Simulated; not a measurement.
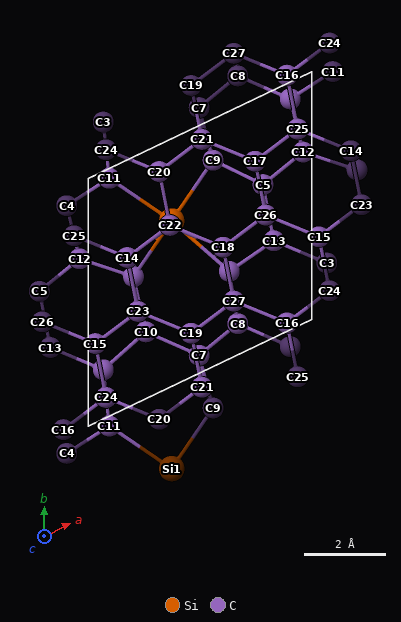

**Figure 1.** The input geometry (ball-and-stick view of the cell of the calculation, along the c axis; neighbours outside the cell are drawn fainter; atoms are numbered from 1 in the order of the input). Near neighbours in the crystal (not all of them lie inside the picture): Si has 4 C at 1.90 to 1.91 Å; C has 2 C at 1.40 to 1.44 Å and 1 Si at 1.90 to 1.91 Å; C has 3 C at 1.38 to 1.45 Å.

# Single-point calculation of SiC26 (charge +1)

The run: single-point calculation of SiC26 (defect cell, 27 atoms in the cell, total charge +1). Method and program: DFT, PBE, plane waves, PAW, no spin polarisation.

The structure derives from a Materials Project entry. Figures and captions count atoms from 1; the log counts them from 0 in places.

### The input
```yaml
crystal:
  lattice:
    - [6.1662906811, -2.1360657508, 0.0]
    - [1.2332581362, -6.4081972523, 0.0]
    - [2.4665162724, -2.8480876677, -8.5756693636]
  atoms:
    - { symbol: Si, position: [0.3734789036, 0.667821892, 0.2402117642] }
    - { symbol: C, position: [0.2024660115, 0.5166274409, 0.2191438432] }
    - { symbol: C, position: [0.0672926943, 0.1989783963, 0.2562719901] }
    - { symbol: C, position: [0.9037006614, 0.9318646154, 0.2595951329] }
    - { symbol: C, position: [0.7817391517, 0.6386106408, 0.2467115334] }
    - { symbol: C, position: [0.6309214914, 0.3532824667, 0.2734297067] }
    - { symbol: C, position: [0.4960511817, 0.0725065777, 0.2300783259] }
    - { symbol: C, position: [0.6689252941, 0.1258661075, 0.2563423815] }
    - { symbol: C, position: [0.5584703172, 0.8329832185, 0.2192227189] }
    - { symbol: C, position: [0.257664334, 0.269828046, 0.2300744039] }
    - { symbol: C, position: [0.0939055683, 0.9602191518, 0.2733162884] }
    - { symbol: C, position: [0.9608738376, 0.6926732116, 0.2466873143] }
    - { symbol: C, position: [0.830289322, 0.3908036759, 0.2596371018] }
    - { symbol: C, position: [0.1748449839, 0.6056599133, 0.7528246684] }
    - { symbol: C, position: [0.0319569122, 0.3198385015, 0.752963625] }
    - { symbol: C, position: [0.8890375903, 0.0341298095, 0.7530505713] }
    - { symbol: C, position: [0.7461815223, 0.7483571545, 0.7532047835] }
    - { symbol: C, position: [0.6034101624, 0.4627388276, 0.7528505317] }
    - { symbol: C, position: [0.4604944912, 0.1769864637, 0.7531003191] }
    - { symbol: C, position: [0.3176490869, 0.8912890923, 0.7529664842] }
    - { symbol: C, position: [0.5080358555, 0.9388636217, 0.7532326388] }
    - { symbol: C, position: [0.3653666063, 0.6532543044, 0.7527675232] }
    - { symbol: C, position: [0.2224660414, 0.3674828784, 0.7529241812] }
    - { symbol: C, position: [0.0795342775, 0.0817544927, 0.7529766361] }
    - { symbol: C, position: [0.9366733497, 0.7960484317, 0.7530820385] }
    - { symbol: C, position: [0.7938399749, 0.5103175117, 0.7529997882] }
    - { symbol: C, position: [0.65098133, 0.2246073662, 0.7530094167] }
basis:
  ecutwfc: 420
  xc_grid: 2
kpoints:
  mp_grid: { grid: [4, 4, 4], shift: [0.0, 0.0, 0.0] }
hamiltonian:
  xc: pbe
scf:
  occupations: { method: tetrahedron }
output:
  forces: true
  eigenvalues: true
total_charge: 1
```

Launched with:
```bash
dft run input.yaml --threads 4 --pin off --max-ram 8192MiB --backend cpu --events-out ev --progress --plain --runs-dir out
```

### What the program printed
```
Warning: output.forces, output.stress, relax.cell or npt_langevin: where a Kohn–Sham band that disperses or a degenerate level is filled in part under the method tetrahedron, the forces or the stress that this run publishes need not agree with its energy (scf.occupations.method in the input reference, under Limitations); prefer a smearing scheme for the forces or the stress
band count auto-derived: 82 (N_el = 107.0; filled up to band 54; 81 by the electrons, moments and atoms)
Engine: dft, aarch64-unknown-linux-gnu
Pseudopotentials: kind: paw
Pseudopotential: Si, paw, valence charge 4, recommended cutoff 420 eV (normal), Si.paw
Pseudopotential: C, paw, valence charge 4, recommended cutoff 420 eV (normal), C.paw
Functional definition: PBE
  parameter kappa = 0.804
  parameter beta = 0.06672455060314922
  exchange = pbe_x(kappa = kappa, mu = beta*pi^2/3)
  correlation = pbe_c(beta = beta)
Crystal: 27 atoms, lattice volume = 316.275 Å³
Basis set: ecut = 420 eV, 6125 PW (Γ), exchange–correlation on 90×90×128 points (8 copies of the dense FFT grid, shifted against one another)
Bands: 82, of which v1, the nominal top of the filled ones, is band 54 counted from 1 (53 counted from 0)
Symmetry: 1 space group operations
Space group: P1 (ITA 1), of the structure as read, at distance tolerance 6.8e-5 Å
k-points: 36 of 64 (time reversal used)
Non-local potential: Si, projectors of the file, l = 0: 2, l = 1: 2, l = 2: 2
Non-local potential: C, projectors of the file, l = 0: 2, l = 1: 2, l = 2: 1
PAW form: soft (Blöchl's): semilocal exchange-correlation on the pseudo side does not see the compensation charge
PAW one-centre angular grid: Si, 110 points (default); XC on 64 Gauss nodes
PAW one-centre angular grid: C, 110 points (default); XC on 64 Gauss nodes
Initial density: superposition of atomic densities (neutral atoms scaled as one to the charged cell's electrons: chi_scale 0, normalization atom), corrected by the library's trained network
Initial wavefunctions: pseudopotential atomic-orbital guess
Functional: x = pbe(κ = 0.804, μ = 0.2195149727645171), c = pbe(β = 0.06672455060314922)
SCF iter   1: F=—  HF=-7159.561314 eV  |F-HF|=—  |Δ(HF+E_count)|=         —  Δρ=1.25e-2  dr2=1.50e0  ethr=1.77e-3  ⟨swp⟩=6.4  Hψ=14049  notcnv=0  defer=519
preconditioner: auto → none  [metal: no gap  n_scr=72 (ndim 8)  ℏωp=21.6 eV  f_vac=0.218  sad-step TF]
SCF iter   2: F=—  HF=-7159.391189 eV  |F-HF|=—  |Δ(HF+E_count)|=   1.70e-1  Δρ=7.01e-3  dr2=3.42e-1  ethr=1.40e-3  ⟨swp⟩=1.1  Hψ=3425  notcnv=0  defer=617
SCF iter   3: F=—  HF=-7159.417649 eV  |F-HF|=—  |Δ(HF+E_count)|=   2.65e-2  Δρ=9.19e-3  dr2=1.24e0  ethr=3.20e-4  ⟨swp⟩=2.9  Hψ=4549  notcnv=0  defer=769  recentre
SCF iter   4: F=—  HF=-7159.308612 eV  |F-HF|=—  |Δ(HF+E_count)|=   1.09e-1  Δρ=2.42e-3  dr2=3.23e-2  ethr=3.20e-4  ⟨swp⟩=2.2  Hψ=4338  notcnv=0  defer=763
SCF iter   5: F=—  HF=-7159.303161 eV  |F-HF|=—  |Δ(HF+E_count)|=   5.45e-3  Δρ=1.26e-3  dr2=6.66e-3  ethr=3.02e-5  ⟨swp⟩=2.6  Hψ=3882  notcnv=0  defer=775
SCF iter   6: F=—  HF=-7159.303005 eV  |F-HF|=—  |Δ(HF+E_count)|=   1.57e-4  Δρ=5.28e-4  dr2=3.46e-3  ethr=6.22e-6  ⟨swp⟩=2.2  Hψ=3823  notcnv=0  defer=775
SCF iter   7: F=—  HF=-7159.302281 eV  |F-HF|=—  |Δ(HF+E_count)|=   7.24e-4  Δρ=2.75e-4  dr2=1.05e-3  ethr=3.23e-6  ⟨swp⟩=2.1  Hψ=2699  notcnv=0  defer=775
SCF iter   8: F=—  HF=-7159.301569 eV  |F-HF|=—  |Δ(HF+E_count)|=   7.12e-4  Δρ=1.29e-4  dr2=1.35e-4  ethr=9.78e-7  ⟨swp⟩=2.6  Hψ=3779  notcnv=0  defer=775
SCF iter   9: F=—  HF=-7159.301565 eV  |F-HF|=—  |Δ(HF+E_count)|=   3.83e-6  Δρ=6.52e-5  dr2=4.76e-5  ethr=1.26e-7  ⟨swp⟩=2.1  Hψ=3878  notcnv=0  defer=775
SCF iter  10: F=—  HF=-7159.301397 eV  |F-HF|=—  |Δ(HF+E_count)|=   1.68e-4  Δρ=2.38e-5  dr2=6.60e-6  ethr=4.45e-8  ⟨swp⟩=2.3  Hψ=4082  notcnv=0  defer=775
SCF iter  11: F=—  HF=-7159.301417 eV  |F-HF|=—  |Δ(HF+E_count)|=   1.96e-5  Δρ=7.49e-6  dr2=2.83e-7  ethr=6.17e-9  ⟨swp⟩=2.5  Hψ=3495  notcnv=0  defer=775
SCF iter  12: F=-7159.301418 eV  HF=-7159.301418 eV  |F-HF|=2.16e-8  |Δ(HF+E_count)|=   9.39e-7  Δρ=3.63e-6  dr2=4.58e-8  ethr=9.35e-11  ⟨swp⟩=17.1  Hψ=21127  notcnv=0
SCF 1 converged in 12 iterations: F = -7159.301418 eV  dr2 = 4.58e-8
  greatest PAW one-centre occupation: 0.684 electrons in one spin orbital (limit 2), on the C atom at site 4 (counted from 0), in its partial waves of l = 0
```

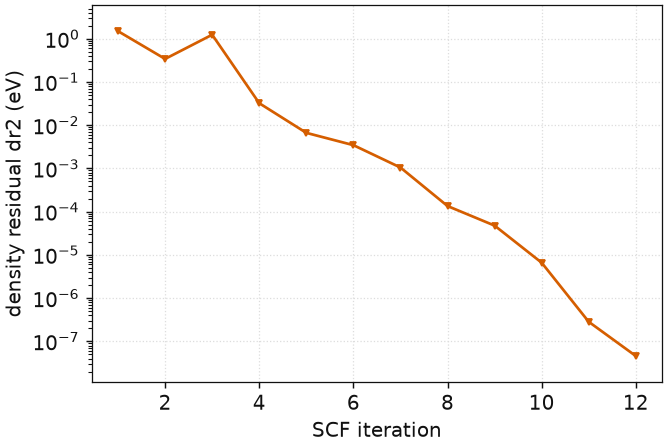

**Figure 2.** Convergence of the self-consistent field: density residual dr2 against the SCF iteration. The residual comes down, with one marked jump up, by a factor of about 4, at step 3.

```
SCF converged after 12 iterations
Stability not checked: this state was not tested for a lower state beside it, because cold or Methfessel-Paxton smearing, or corrected tetrahedra, fill the levels in a way that the test cannot read (fill_not_monotonic; see scf.lower_state_search)
Free energy (F): -7159.301418 eV
Harris-Foulkes:  -7159.301418 eV  (|F-HF|=2.16e-8)
Internal energy: -7159.301816 eV  (E = F + TS)
E sigma→0 (E₀):  -7159.301418 eV
Entropy (-TS):   0.000399 eV (0.015 meV/atom)
Fermi energy:    3.400691 eV
--- Per-component energies (eV) ---
  E_band       = -477.906396
  E_kinetic    = 2377.563816
  E_local      = -5969.359569  (includes V_loc(G=0)·N_el)
  E_nonlocal   = 732.953209
  E_hartree    = 2066.159200
  E_xc         = -1290.378334
  E_vxc        = -1574.950701  (∫ρ·V_xc dr)
  E_paw        = -3093.362640  (= ΣΔE_a)
  E_vpaw       = -176.427450  (= ΣTr[D̂ρ^β])
  E_aug_tail   = 0.000202  (compensation charges beyond the density's cutoff)
  E_ewald      = -1982.877699
  E_smearing   = 0.000399  (= −TS)
  E_closure    = -0.000000  (closes the sum)
  E_deformation_potential = 10.851016  (in the stress; not in F)
  Σ components = -7159.301418   (vs F -7159.301418, Δ=0.00e0)
--- Forces (eV/Å), atoms counted from 1 ---
  atom   1  Si    -0.00178938     0.00388100    -0.00904471
  atom   2  C     -0.25089716    -0.21657271     0.19391995
  atom   3  C     -0.28878514     0.08831349     0.03861483
  atom   4  C     -0.09692574    -0.12405617     0.04309328
  atom   5  C     -0.36071800     0.12946773    -0.14641593
  atom   6  C     -0.02517335     0.08231821    -0.10672802
  atom   7  C     -0.25133737    -0.34566514    -0.02964645
  atom   8  C      0.28407123    -0.09496924     0.04142623
  atom   9  C      0.25988018     0.21337285     0.19534382
  atom  10  C      0.24840973     0.34394497    -0.02533615
  atom  11  C      0.02397445    -0.07941616    -0.11009151
  atom  12  C      0.35972568    -0.12688858    -0.14198953
  atom  13  C      0.10011760     0.12394525     0.04430527
  atom  14  C      0.05140778    -0.04340068    -0.00454747
  atom  15  C      0.05310825    -0.05231290    -0.00012309
  atom  16  C      0.05540885    -0.05572962     0.00255167
  atom  17  C      0.05043821    -0.05268721     0.00429882
  atom  18  C      0.05674616    -0.05557962     0.00027536
  atom  19  C      0.05565622    -0.05388196     0.00343784
  atom  20  C      0.05605256    -0.05687074     0.00157288
  atom  21  C     -0.05093383     0.05782998     0.00905428
  atom  22  C     -0.05242419     0.05439598    -0.00454627
  atom  23  C     -0.05871839     0.04701025    -0.00244194
  atom  24  C     -0.05675326     0.04911112     0.00093276
  atom  25  C     -0.05474487     0.05429224     0.00293644
  atom  26  C     -0.05215942     0.05409967     0.00178399
  atom  27  C     -0.05363902     0.05604054    -0.00260089
  max |Σ_I F_I| component: 3.55e-5 eV/Å
--- Band table (eV; the first three rows and the last of 36) ---
  k-point 0: bands = ["-15.0672", "-14.5035", "-11.7793", "-11.7782", "-11.7771", "-11.7752", "-11.7745", "-11.7728", "-11.7209", "-11.6234", "-11.4741", "-11.3081", "-9.9463", "-8.3611", "-5.6526", "-5.6522", "-5.6508", "-5.6505", "-5.6497", "-5.6495", "-5.4569", "-5.4011", "-4.9274", "-4.7338", "-3.8447", "-3.2530", "-3.2021", "-2.8791", "-2.8779", "-2.8775", "-2.8771", "-2.8759", "-2.8747", "-2.7406", "-2.5133", "-1.9525", "-1.3449", "-0.8024", "0.1007", "0.3451", "0.5939", "0.6282", "0.6378", "0.6562", "0.6635", "0.6686", "0.7714", "0.8783", "0.9431", "1.0079", "1.3700", "1.3735", "2.0747", "2.8656", "4.8460", "7.4571", "8.0615", "8.2926", "8.3679", "8.4196", "8.4325", "8.4439", "8.4688", "8.4918", "8.5237", "8.7510", "8.9688", "9.2415", "11.3582", "11.5433", "12.3541", "12.3919", "12.5092", "12.7631", "12.7658", "12.8024", "12.8319", "12.9701", "13.1791", "13.4467", "13.5343", "13.6414"]
  k-point 1: bands = ["-15.0670", "-14.5038", "-11.7793", "-11.7783", "-11.7772", "-11.7758", "-11.7747", "-11.7732", "-11.7202", "-11.6231", "-11.4739", "-11.3080", "-9.9463", "-8.3611", "-5.6525", "-5.6522", "-5.6508", "-5.6505", "-5.6497", "-5.6495", "-5.4570", "-5.4012", "-4.9272", "-4.7338", "-3.8448", "-3.2530", "-3.1662", "-2.8791", "-2.8780", "-2.8776", "-2.8771", "-2.8760", "-2.8748", "-2.7407", "-2.5587", "-1.9533", "-1.3448", "-0.8022", "0.1000", "0.3388", "0.5618", "0.5981", "0.6109", "0.6597", "0.6640", "0.6666", "0.8068", "0.8879", "0.9660", "1.0373", "1.3698", "1.3733", "2.0829", "2.8690", "4.8463", "7.6935", "8.0703", "8.3084", "8.3862", "8.4301", "8.4421", "8.4464", "8.4605", "8.4792", "8.5032", "8.7264", "8.9525", "9.2897", "10.6019", "11.5453", "12.0978", "12.2034", "12.2504", "12.7626", "12.7653", "12.7725", "12.8639", "12.9421", "13.2450", "13.3815", "13.5898", "13.6858"]
  k-point 2: bands = ["-15.0667", "-14.5041", "-11.7793", "-11.7784", "-11.7770", "-11.7765", "-11.7749", "-11.7735", "-11.7195", "-11.6228", "-11.4738", "-11.3079", "-9.9462", "-8.3611", "-5.6525", "-5.6522", "-5.6508", "-5.6505", "-5.6497", "-5.6496", "-5.4572", "-5.4013", "-4.9270", "-4.7339", "-3.8448", "-3.2531", "-3.1242", "-2.8792", "-2.8781", "-2.8777", "-2.8772", "-2.8761", "-2.8749", "-2.7408", "-2.6101", "-1.9540", "-1.3447", "-0.8021", "0.0994", "0.3336", "0.5405", "0.5973", "0.6036", "0.6232", "0.6462", "0.6546", "0.8383", "0.9257", "0.9908", "1.0480", "1.3700", "1.3735", "2.0905", "2.8723", "4.8466", "8.0078", "8.0795", "8.3296", "8.4146", "8.4428", "8.4456", "8.4511", "8.4543", "8.4592", "8.4710", "8.6878", "8.9467", "9.5992", "9.6505", "11.5456", "12.0638", "12.1971", "12.2193", "12.4336", "12.4657", "12.5455", "12.7633", "12.7660", "13.1743", "13.5823", "13.7809", "13.9615"]
  k-point 35: bands = ["-14.2306", "-14.2279", "-13.9793", "-13.4343", "-12.5808", "-12.5802", "-11.9983", "-11.3113", "-9.8403", "-9.5328", "-9.5311", "-9.2923", "-8.8869", "-8.7994", "-8.3252", "-7.7636", "-7.7619", "-7.3830", "-6.0752", "-5.8473", "-4.8587", "-4.8585", "-4.6377", "-4.6360", "-4.5784", "-4.2008", "-2.2929", "-2.2667", "-2.2248", "-2.1475", "-2.0038", "-1.8098", "-1.6548", "-1.6530", "-1.4932", "-1.3601", "-1.2987", "-1.2958", "-1.2445", "-0.3992", "-0.2338", "-0.2315", "-0.1892", "-0.1879", "-0.1471", "0.2898", "0.7692", "1.8187", "2.1014", "2.5288", "2.7200", "2.8467", "2.8823", "3.2191", "4.8205", "5.8939", "5.9367", "5.9864", "6.1407", "6.8084", "7.1769", "8.2499", "9.1387", "9.5551", "9.6079", "9.6204", "10.1009", "10.7746", "11.6756", "11.8261", "11.8493", "12.0206", "12.1086", "12.3691", "12.3781", "12.6428", "12.7889", "12.8844", "12.9369", "13.1236", "13.1654", "13.1996"]
```

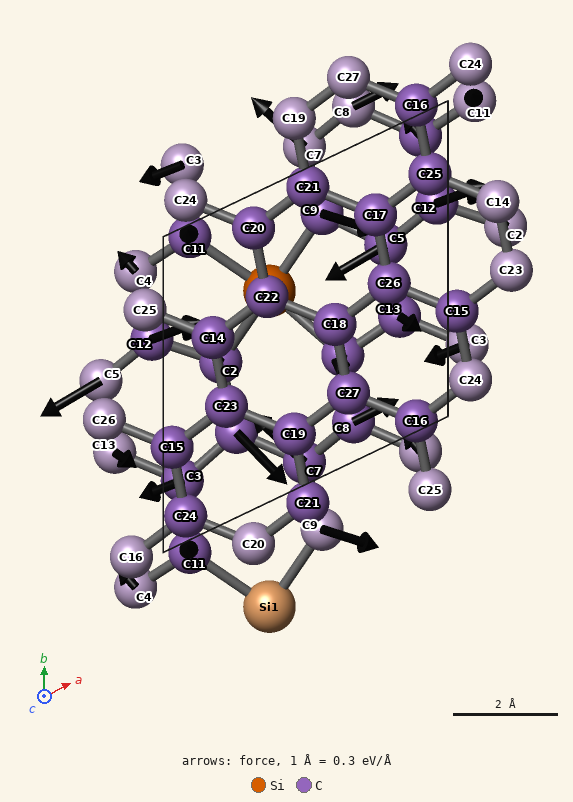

**Figure 3.** Forces on the atoms as black arrows (ball-and-stick view of the cell of the calculation, along the c axis; neighbours outside the cell are drawn fainter; atoms are numbered from 1 in the order of the input); the smallest are left out. The largest act on C7, C10 (0.43 eV/Å); C5, C12 (0.41 eV/Å); C9 (0.39 eV/Å); C2 (0.38 eV/Å), among others. The geometry is not a stationary point of this energy.

### Summary

- outcome: converged
- electrons treated: 107
- free energy: −7159.3014 eV
- Fermi energy: 3.401 eV
- gap on the k-point mesh: none (metallic)
- largest force (length of the vector): 0.428 eV/Å
- hardware: 4 threads of Arm Neoverse V2, 24 GiB of memory available, shared host
- wall time: 29 s (CPU time 1.9 min)
- peak memory: 1.2 GiB

### Remarks

Settings chosen away from the usual ones: scf.occupations.width removed; scf.occupations.method set to tetrahedron (from gaussian); total_charge set to 1. Warnings of the run: forces and stress from tetrahedron occupations may miss the slope of the energy.
